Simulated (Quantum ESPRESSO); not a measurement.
## Bands by layer and vacuum level of monolayer T-TiTe2

How far below the vacuum do the levels of monolayer T-TiTe2 lie, and where along the normal do they sit? Spin–orbit coupling is left out of the bands unless a step names it.

From the literature, measured:
- Band energy, conduction band minimum at M against Fermi level: -0.08 eV (ARPES, 21.2 eV photons; MBE-grown single layer, measured above the CDW transition; Relative to Fermi level, so depends on doping and substrate charge transfer; telluride end of the alloy series). “Controlling the Charge Density Wave Transition in Single-Layer TiTe2xSe2(1–x) Alloys by Band Gap Engineering”, 2023, pmc:10786161.

Program: Quantum ESPRESSO 7.5. Level of theory: DFT, PBEsol, plane waves, ultrasoft GBRV pseudopotentials, scalar-relativistic. Results are calculated unless marked as measured.

### Step 1. Set-up

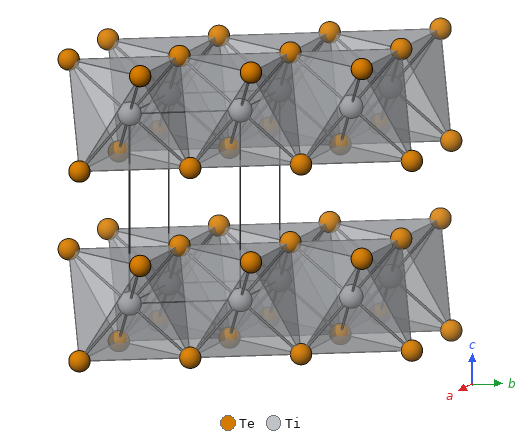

The cell as given, slightly off an axis (tellurium orange, titanium light grey). 1×2×1 cells are drawn. Some periodic images of atoms are drawn too.

### Step 2. The crystal that the slab is cut from: self-consistent run

The crystal itself, as given and without relaxation, is the reference for what the surface changes.

The input, scf.in:

```
&control
  calculation = 'scf'
  prefix = 'pes'
  outdir = './tmp'
  pseudo_dir = './pp'
  tprnfor = .true.
  tstress = .true.
/
&system
  ibrav = 0
  nat = 3
  ntyp = 2
  ecutwfc = 40.0
  ecutrho = 200.0
  occupations = 'smearing'
  nbnd = 24
  smearing = 'fd'
  degauss = 0.00147
/
&electrons
  conv_thr = 1.8e-08
  mixing_beta = 0.5
  electron_maxstep = 120
/
ATOMIC_SPECIES
Te 127.6000 te_pbesol_v1.uspp.F.UPF
Ti 47.8670 ti_pbesol_v1.4.uspp.F.UPF
CELL_PARAMETERS angstrom
 3.777000000 0.000000000 0.000000000
 -1.888500000 3.270977950 0.000000000
 0.000000000 0.000000000 6.498000000
ATOMIC_POSITIONS crystal
Te 0.333333333 0.666666667 0.737200000
Te 0.666666667 0.333333333 0.262800000
Ti 0.000000000 0.000000000 0.000000000
K_POINTS automatic
12 12 4 0 0 0
```

On the command line:

```console
> OMP_NUM_THREADS=1 mpirun -n 4 pw.x -nk 4 -in scf.in > scf.out
```

The program printed:

```text
Program PWSCF v.7.5 starts

     This program is part of the open-source Quantum ESPRESSO suite
     for quantum simulation of materials; please cite
         "P. Giannozzi et al., J. Phys.:Condens. Matter 21 395502 (2009);
         "P. Giannozzi et al., J. Phys.:Condens. Matter 29 465901 (2017);
         "P. Giannozzi et al., J. Chem. Phys. 152 154105 (2020);
          URL
     in publications or presentations arising from this work. More details at

     Parallel version (MPI & OpenMP), running on       4 processor cores
     Number of MPI processes:                 4
     Threads/MPI process:                     1

     MPI processes distributed on     1 nodes
     57222 MiB available memory on the printing compute node when the environment starts

     Current dimensions of program PWSCF are:
     Max number of different atomic species (ntypx) = 10
     Max number of k-points (npk) =  40000
     Max angular momentum in pseudopotentials (lmaxx) =  4
     Message from routine setup:
     using ibrav=0 with symmetry is DISCOURAGED, use correct ibrav instead

     K-points division:     npool     =       4
     Subspace diagonalization in iterative solution of the eigenvalue problem:
     a serial algorithm will be used

     G-vector sticks info
     --------------------
     sticks:   dense  smooth     PW     G-vecs:    dense   smooth      PW
     Sum         703     559    163                25801    18571    3069

     Using Slab Decomposition

     bravais-lattice index     =            0
     lattice parameter (alat)  =       7.1375  a.u.
     unit-cell volume          =     541.7525 (a.u.)^3
     number of atoms/cell      =            3
     number of atomic types    =            2
     number of electrons       =        24.00
     number of Kohn-Sham states=           24
     kinetic-energy cutoff     =      40.0000  Ry
     charge density cutoff     =     200.0000  Ry
     scf convergence threshold =      1.8E-08
     mixing beta               =       0.5000
     number of iterations used =            8  plain     mixing
     Exchange-correlation= SLA  PW   PSX  PSC
                           (   1   4  10   8   0   0   0)

     celldm(1)=   7.137496  celldm(2)=   0.000000  celldm(3)=   0.000000
     celldm(4)=   0.000000  celldm(5)=   0.000000  celldm(6)=   0.000000

     crystal axes: (cart. coord. in units of alat)
               a(1) = (   1.000000   0.000000   0.000000 )
               a(2) = (  -0.500000   0.866025   0.000000 )
               a(3) = (   0.000000   0.000000   1.720413 )

     reciprocal axes: (cart. coord. in units 2 pi/alat)
               b(1) = (  1.000000  0.577350 -0.000000 )
               b(2) = (  0.000000  1.154701  0.000000 )
               b(3) = (  0.000000 -0.000000  0.581256 )

     PseudoPot. # 1 for Te read from file:
     ./pp/te_pbesol_v1.uspp.F.UPF
     Pseudo is Ultrasoft + core correction, Zval =  6.0
     Generated by new atomic code, or converted to UPF format
     Using radial grid of  891 points,  5 beta functions with:
                l(1) =   0
                l(2) =   0
                l(3) =   1
                l(4) =   1
                l(5) =   2
     Q(r) pseudized with  6 coefficients,  rinner =    1.800   1.800   1.800
                                                       1.800   1.800

     PseudoPot. # 2 for Ti read from file:
     ./pp/ti_pbesol_v1.4.uspp.F.UPF
     Pseudo is Ultrasoft + core correction, Zval = 12.0
     Generated by new atomic code, or converted to UPF format
     Using radial grid of  851 points,  6 beta functions with:
                l(1) =   0
                l(2) =   0
                l(3) =   1
                l(4) =   1
                l(5) =   2
                l(6) =   2
     Q(r) pseudized with  6 coefficients,  rinner =    1.000   1.000   1.000
                                                       1.000   1.000

     atomic species   valence    mass     pseudopotential
     Te                6.00   127.60000     Te( 1.00)
     Ti               12.00    47.86700     Ti( 1.00)

     12 Sym. Ops., with inversion, found

   Cartesian axes

     site n.     atom                  positions (alat units)
         1        Te     tau(   1) = (  -0.0000000   0.5773503   1.2682885  )
         2        Te     tau(   2) = (   0.5000000   0.2886751   0.4521245  )
         3        Ti     tau(   3) = (   0.0000000   0.0000000   0.0000000  )

     number of k points=    69  Fermi-Dirac smearing, width (Ry)=  0.0015
                       cart. coord. in units 2pi/alat
        k(    1) = (   0.0000000   0.0000000   0.0000000), wk =   0.0034722
        k(    2) = (   0.0000000   0.0000000   0.1453139), wk =   0.0069444
        k(    3) = (   0.0000000   0.0000000  -0.2906279), wk =   0.0034722
        k(    4) = (   0.0000000   0.0962250   0.0000000), wk =   0.0208333
        k(    5) = (   0.0000000   0.0962250   0.1453139), wk =   0.0208333
        k(    6) = (   0.0000000   0.0962250  -0.2906279), wk =   0.0208333
        k(    7) = (   0.0000000   0.1924501   0.0000000), wk =   0.0208333
        k(    8) = (   0.0000000   0.1924501   0.1453139), wk =   0.0208333
        k(    9) = (   0.0000000   0.1924501  -0.2906279), wk =   0.0208333
        k(   10) = (   0.0000000   0.2886751   0.0000000), wk =   0.0208333
        k(   11) = (   0.0000000   0.2886751   0.1453139), wk =   0.0208333
        k(   12) = (   0.0000000   0.2886751  -0.2906279), wk =   0.0208333
        k(   13) = (   0.0000000   0.3849002   0.0000000), wk =   0.0208333
        k(   14) = (   0.0000000   0.3849002   0.1453139), wk =   0.0208333
        k(   15) = (   0.0000000   0.3849002  -0.2906279), wk =   0.0208333
        k(   16) = (   0.0000000   0.4811252   0.0000000), wk =   0.0208333
[...]
k(   62) = (   0.0000000   0.4811252  -0.1453139), wk =   0.0208333
        k(   63) = (  -0.0833333   0.2405626  -0.1453139), wk =   0.0416667
        k(   64) = (  -0.0833333   0.3367877  -0.1453139), wk =   0.0416667
        k(   65) = (  -0.0833333   0.4330127  -0.1453139), wk =   0.0416667
        k(   66) = (  -0.0833333   0.5292377  -0.1453139), wk =   0.0416667
        k(   67) = (  -0.1666667   0.3849002  -0.1453139), wk =   0.0416667
        k(   68) = (  -0.1666667   0.4811252  -0.1453139), wk =   0.0416667
        k(   69) = (  -0.2500000   0.5292377  -0.1453139), wk =   0.0416667

     Dense  grid:    25801 G-vectors     FFT dimensions: (  36,  36,  60)

     Smooth grid:    18571 G-vectors     FFT dimensions: (  30,  30,  50)

     Estimated max dynamical RAM per process >      56.66 MB

[...]
k = 0.0000 0.0000-0.2906 (  2316 PWs)   bands (ev):

   -49.4057 -25.7624 -25.7624 -25.7229  -4.0858  -3.8640   4.5048   5.1607
     6.2335   6.2335   8.2241   8.2241   8.5988   8.5988   8.8591  11.3519
    11.3519  13.3297  14.6909  15.4373  15.4373  17.0301  17.0301  17.1173

          k = 0.0000 0.0962 0.0000 (  2313 PWs)   bands (ev):

   -49.4055 -25.7653 -25.7631 -25.7222  -4.5243  -3.0552   2.6722   5.9642
     6.1800   7.7264   7.9907   8.1693   8.3556   8.8534   9.0390  10.6483
    10.8715  13.4125  14.0524  15.3195  15.8652  16.9418  17.2747  17.5939

          k = 0.0000 0.0962 0.1453 (  2305 PWs)   bands (ev):

   -49.4055 -25.7653 -25.7631 -25.7222  -4.3647  -3.3416   3.2914   5.9101
     6.2386   6.9196   7.7427   7.8900   8.4130   8.8850   9.2456  10.5462
    11.2336  13.5786  14.8898  15.4695  15.6147  16.0836  16.5224  17.5746

          k = 0.0000 0.0962-0.2906 (  2314 PWs)   bands (ev):

   -49.4055 -25.7653 -25.7631 -25.7222  -4.0123  -3.8085   4.5699   5.0079
[...]
k = 0.0000 0.1925 0.0000 (  2313 PWs)   bands (ev):

[...]
k = 0.0000 0.1925 0.1453 (  2308 PWs)   bands (ev):

[...]
k = 0.0000 0.1925-0.2906 (  2316 PWs)   bands (ev):

[...]
k = 0.0000 0.2887 0.0000 (  2308 PWs)   bands (ev):

[...]
k = 0.0000 0.2887 0.1453 (  2306 PWs)   bands (ev):

[...]
k = 0.0000 0.2887-0.2906 (  2310 PWs)   bands (ev):

[...]
k = 0.0000 0.3849 0.0000 (  2306 PWs)   bands (ev):

[...]
k = 0.0000 0.3849 0.1453 (  2315 PWs)   bands (ev):

[...]
k = 0.0000 0.3849-0.2906 (  2320 PWs)   bands (ev):

[...]
k = 0.0000 0.4811 0.0000 (  2318 PWs)   bands (ev):

[...]
k = 0.0000 0.4811 0.1453 (  2315 PWs)   bands (ev):

[...]
k = 0.0000 0.4811-0.2906 (  2324 PWs)   bands (ev):

[...]
k = 0.0000-0.5774 0.0000 (  2300 PWs)   bands (ev):

[...]
k = 0.0000-0.5774 0.1453 (  2314 PWs)   bands (ev):

[...]
k = 0.0000-0.5774-0.2906 (  2348 PWs)   bands (ev):

[...]
k = 0.0833 0.1443 0.0000 (  2325 PWs)   bands (ev):

[...]
k = 0.0833 0.1443 0.1453 (  2311 PWs)   bands (ev):

[...]
k = 0.0833 0.1443-0.2906 (  2310 PWs)   bands (ev):

[...]
k = 0.0833 0.2406 0.0000 (  2311 PWs)   bands (ev):

[...]
k = 0.0833 0.2406 0.1453 (  2310 PWs)   bands (ev):

[...]
k = 0.0833 0.2406-0.2906 (  2314 PWs)   bands (ev):

[...]
k = 0.0833 0.3368-0.2906 (  2304 PWs)   bands (ev):

[...]
k = 0.0833 0.4330-0.2906 (  2318 PWs)   bands (ev):

[...]
k = 0.0833 0.5292-0.2906 (  2318 PWs)   bands (ev):

[...]
k = 0.1667 0.2887-0.2906 (  2298 PWs)   bands (ev):

[...]
k = 0.1667 0.3849-0.2906 (  2302 PWs)   bands (ev):

[...]
k = 0.1667 0.4811-0.2906 (  2312 PWs)   bands (ev):

[...]
k = 0.1667 0.5774 0.0000 (  2316 PWs)   bands (ev):

[...]
k = 0.1667 0.5774 0.1453 (  2317 PWs)   bands (ev):

[...]
k = 0.1667 0.5774-0.2906 (  2330 PWs)   bands (ev):

[...]
k = 0.2500 0.4330 0.0000 (  2325 PWs)   bands (ev):

[...]
k = 0.2500 0.4330 0.1453 (  2320 PWs)   bands (ev):

[...]
k = 0.2500 0.4330-0.2906 (  2304 PWs)   bands (ev):

[...]
k = 0.2500 0.5292 0.0000 (  2331 PWs)   bands (ev):

[...]
k = 0.2500 0.5292 0.1453 (  2323 PWs)   bands (ev):

[...]
k = 0.2500 0.5292-0.2906 (  2320 PWs)   bands (ev):

[...]
k = 0.3333 0.5774 0.0000 (  2337 PWs)   bands (ev):

[...]
k = 0.3333 0.5774 0.1453 (  2337 PWs)   bands (ev):

[...]
k = 0.3333 0.5774-0.2906 (  2328 PWs)   bands (ev):

[...]
k = 0.0000 0.0962-0.1453 (  2305 PWs)   bands (ev):

[...]
k = 0.0000 0.1925-0.1453 (  2308 PWs)   bands (ev):

[...]
k = 0.0000 0.2887-0.1453 (  2306 PWs)   bands (ev):

[...]
k = 0.0000 0.3849-0.1453 (  2315 PWs)   bands (ev):

[...]
k = 0.0000 0.4811-0.1453 (  2315 PWs)   bands (ev):

[...]
k =-0.0833 0.2406-0.1453 (  2310 PWs)   bands (ev):

[...]
k =-0.0833 0.3368-0.1453 (  2311 PWs)   bands (ev):

[...]
k =-0.0833 0.4330-0.1453 (  2315 PWs)   bands (ev):

[...]
k =-0.0833 0.5292-0.1453 (  2321 PWs)   bands (ev):

[...]
k =-0.1667 0.3849-0.1453 (  2313 PWs)   bands (ev):

[...]
5.0747   5.5570   6.0649   6.7527   8.3025   9.0965   9.3459   9.8358
    10.8116  13.3871  14.1017  14.6702  15.7594  16.5855  17.3801  18.1662

          k =-0.1667 0.4811-0.1453 (  2318 PWs)   bands (ev):

   -49.4026 -25.7997 -25.7780 -25.7135  -2.9415  -2.5479   3.2483   3.8257
     5.0871   5.4391   5.8648   6.4539   8.3416   9.1167   9.2843   9.9214
    10.6563  13.1234  14.0052  14.4166  15.3659  16.1877  18.3541  18.7470

          k =-0.2500 0.5292-0.1453 (  2323 PWs)   bands (ev):

   -49.4024 -25.7974 -25.7851 -25.7126  -2.6978  -2.5157   3.4196   3.8723
     4.4802   5.2921   5.6276   6.0780   8.6386   9.0773   9.1141  10.0539
    10.6206  12.7226  14.1233  14.8563  16.0915  17.1143  17.7944  18.6646

     the Fermi energy is     7.8865 ev

!    total energy              =    -172.17202181 Ry
     estimated scf accuracy    <          9.7E-09 Ry
     smearing contrib. (-TS)   =      -0.00015023 Ry
     internal energy E=F+TS    =    -172.17187159 Ry

     The total energy is F=E-TS. E is the sum of the following terms:
     one-electron contribution =     -80.83530747 Ry
     hartree contribution      =      48.17655737 Ry
     xc contribution           =     -46.60862072 Ry
     ewald contribution        =     -92.90450077 Ry

     convergence has been achieved in  10 iterations

     negative rho (up, down):  1.071E-03 0.000E+00

     Forces acting on atoms (cartesian axes, Ry/au):

     atom    1 type  1   force =    -0.00000000    0.00000000    0.00392243
     atom    2 type  1   force =     0.00000000    0.00000000   -0.00392243
     atom    3 type  2   force =     0.00000000    0.00000000    0.00000000

     Total force =     0.005547     Total SCF correction =     0.000191

     Computing stress (Cartesian axis) and pressure

     negative rho (up, down):  1.071E-03 0.000E+00
          total   stress  (Ry/bohr**3)                   (kbar)     P=      -22.27
  -0.00016680  -0.00000000   0.00000000          -24.54       -0.00        0.00
  -0.00000000  -0.00016680   0.00000000           -0.00      -24.54        0.00
   0.00000000   0.00000000  -0.00012047            0.00        0.00      -17.72

     XML data file, charge density, pseudopotentials, collected wavefunctions

     Called by init_run:

     Called by electrons:

     Called by c_bands:

     Called by *egterg:

     Called by h_psi:
                                        0.00s GPU  (     693 calls)

     General routines

     Parallel routines

=------------------------------------------------------------------------------=
   JOB DONE.
=------------------------------------------------------------------------------=
```

Elapsed: 6.9 s, on 4 MPI ranks of AMD EPYC 9R45, shared host; 25 s of CPU time.

This step gave:

* free energy: -2342.5197 eV
* Fermi energy: 7.887 eV
* pressure: -2.227 GPa

The run ends at a pressure of -2.23 GPa, with forces up to 0.10 eV/Å.

(Continued in part 2 of 7.)

[Logs are printed without paths, hosts, clocks, repeated set-up lines and the standing remarks that a program may print on its own settings, such as how far it seeks lower states.]

[Hosts, paths, dates, database ids (printed as entryN), source tags and the programs' standing remarks are cut or masked in the printed files.]

[Maps of the electrostatic potential energy from the unnamed code leave out the sawtooth potential of an applied field or a dipole correction, so their vacuum need not be flat; work functions include it.]
